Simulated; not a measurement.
## GaAs (F-43m): spin-orbit coupling beyond the local functionals

How far does spin-orbit coupling move the gap of GaAs (F-43m)?

Calculated with an electronic-structure code; density functionals with and without spin-orbit coupling, plane waves, PAW.

**Experimental background.**

- Gap 1.51 eV: band-edge emission energy from PL (direct gap at Gamma); photoluminescence, 633 nm excitation; 77 K; bulk crystal (MBE GaAs matrix around a thin InAs wetting layer on semi-insulating GaAs (100)) (“Photoluminescence of InAs/GaAs quantum dots under direct two-photon excitation”, 2020, pmc:7331710).

- Gap 1.418 ± 0.005 eV: direct gap E0 at Gamma from PR; modulated photoreflectance, low-field lineshape fit; 300 K; bulk crystal (semi-insulating GaAs(001) reference substrate) (“Evidence of valence band perturbations in GaAsN/GaAs(001): A combined variable-angle spectroscopic ellipsometry and modulated photoreflectance investigation”, 2008, arxiv:0805.2212).

- Gap 1.42 eV: band-edge photoluminescence emission energy of the GaAs substrate; time-integrated photoluminescence; 300 K; bulk crystal ((001) GaAs substrate beneath GaBiAs epilayers) (“Investigation of the anisotropic electron g factor as a probe of the electronic structure of GaBixAs1-x/GaAs epilayers”, 2014, arxiv:1409.8467).

- Gap 1.412 ± 0.01 eV: direct gap E0 at Gamma from ellipsometry; variable-angle spectroscopic ellipsometry, parametric critical-point fit; 300 K; bulk crystal (semi-insulating GaAs(001) reference substrate with native oxide) (“Evidence of valence band perturbations in GaAsN/GaAs(001): A combined variable-angle spectroscopic ellipsometry and modulated photoreflectance investigation”, 2008, arxiv:0805.2212).

Most raw output is cut from this account.

## 1. The starting structure

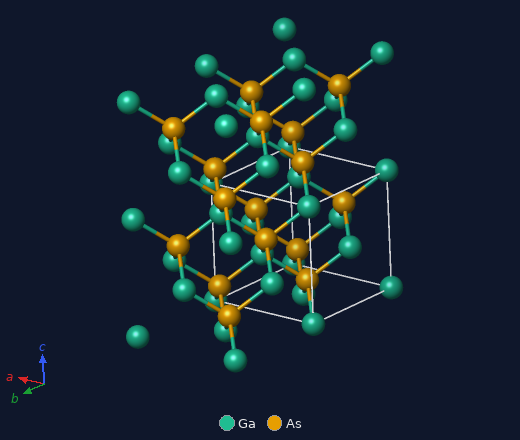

The cell as given, from a free direction (gallium teal, arsenic orange). 1×2×2 cells are drawn. This picture shows the conventional cell, with its axes. Bonds to atoms that aren't drawn are left out. Some periodic images of atoms are drawn too.

The cell and positions come from the Crystallography Open Database and are kept as given unless a step says otherwise. The default PAW set here is soft_2. Its files were made with PBE.

## 2. HSE06, 4×4×4 mesh

This step: DFT, HSE06, plane waves, PAW.

input.yaml

```yaml
crystal:
  lattice:
    - [0.0, 2.82685, 2.82685]
    - [2.82685, 0.0, 2.82685]
    - [2.82685, 2.82685, 0.0]
  atoms:
    - { symbol: Ga, position: [0.0, 0.0, 0.0] }
    - { symbol: As, position: [0.25, 0.25, 0.25] }
kpoints:
  mp_grid: { grid: [4, 4, 4] }
  band_path:
    path:
      - [0.0, 0.0, 0.0]
      - [-0.5, -0.5, 0.0]
      - [-0.375, -0.375, 0.25]
      - [-0.375, 0.0, 0.375]
      - [0.0, 0.0, 0.5]
      - [-0.5, -0.25, 0.25]
    npoints: 1
hamiltonian:
  xc: hse06
scf:
  occupations: { method: fixed }
  n_extra_bands: 4
output:
  eigenvalues: true
```

Launch:

```bash
$ dft run input.yaml --threads 3 --pin off --max-ram 92160MiB --backend cuda --events-out ev --progress --plain --runs-dir out --devices 1 --max-vram 13GiB  # rebuilt from the run's record
```

It took 11 s on 1 × NVIDIA H100 80GB HBM3 (shared by 6 runs) with 3 threads of AMD EPYC 7R13 (Zen 3), shared host; peak memory 1 GiB.

Numbers from this step:

```yaml
gap: 1.473 eV
valence_top_at: Γ
conduction_bottom_at: Γ
least_direct_gap: 1.473 eV
exact_exchange_fraction: 0.25
```

The gap is direct, at Γ.

## 3. HSE06+SOC, 4×4×4 mesh

The many-body steps leave out spin-orbit coupling, so its effect is taken from a two-component run, with twice the bands.

This step: DFT, HSE06 with spin-orbit coupling, plane waves, PAW.

input.yaml, as its differences from that of step 2:

```diff
@@ -22,4 +22,7 @@
 scf:
-  occupations: { method: fixed }
-  n_extra_bands: 4
+  occupations: { method: fermi_dirac, width: 0.02 }
+  n_extra_bands: 8
+magnetization:
+  noncollinear: true
+  spin_orbit: true
 output:
```

It took 29 s on 1 × NVIDIA H100 80GB HBM3 (shared by 6 runs) with 3 threads; peak memory 1.3 GiB.

Numbers from this step:

```
gap                     : 1.355 eV
valence top at          : Γ
conduction bottom at    : Γ
least direct gap        : 1.355 eV
exact-exchange fraction : 0.25
```

The gap stands −0.12 eV against HSE06.

## 4. Together

Times are wall times on 1 × NVIDIA H100 80GB HBM3 (shared by 6 runs) with 3 threads of AMD EPYC 7R13 (Zen 3), shared host, good to a factor of about two.

```
level  gap (eV)  with coupling (eV)  change (eV)  time  with coupling
HSE06      1.47                1.36        −0.12  11 s           29 s
```

## 5. Results

| Item | Value |
| --- | --- |
| HSE06 | 1.47 eV |
| HSE06+SOC | 1.36 eV |

Spin-orbit coupling changes the gap by −0.12 eV and the least direct gap by −0.12 eV. Against experiment, by HSE06+SOC: the direct gap of 1.36 eV lies −0.15 eV from the measured 1.51 eV (exciton, 77 K, 2020); the direct gap of 1.36 eV lies −0.06 eV from the measured 1.418 ± 0.005 eV (direct, 300 K, 2008); the direct gap of 1.36 eV lies −0.06 eV from the measured 1.42 eV (exciton, 300 K, 2014); the direct gap of 1.36 eV lies −0.06 eV from the measured 1.412 ± 0.01 eV (direct, 300 K, 2008). An exciton line or allowed optical edge lies below the quasiparticle gap by the binding energy; a forbidden edge can push the onset above it. The lattice is static and excitons are left out.

[Paths, hosts, dates, memory and timing lines, banners, echoed tables and standing remarks are left out of the program output.]

[Logs are printed without paths, hosts, clocks, repeated set-up lines and the standing remarks that a program may print on its own settings, such as how far it seeks lower states.]

[Runs of the session that timed out or met a known fault of the program may be left out.]

[Cells called generated may have been cut or substituted from an entry of the Crystallography Open Database or the Materials Project.]

[Hosts, paths, dates, database ids (printed as entryN), source tags and the programs' standing remarks are cut or masked in the printed files.]

[A measured exciton line marks the direct gap, and lies below it by the binding energy; an indirect gap isn't to be set against it.]
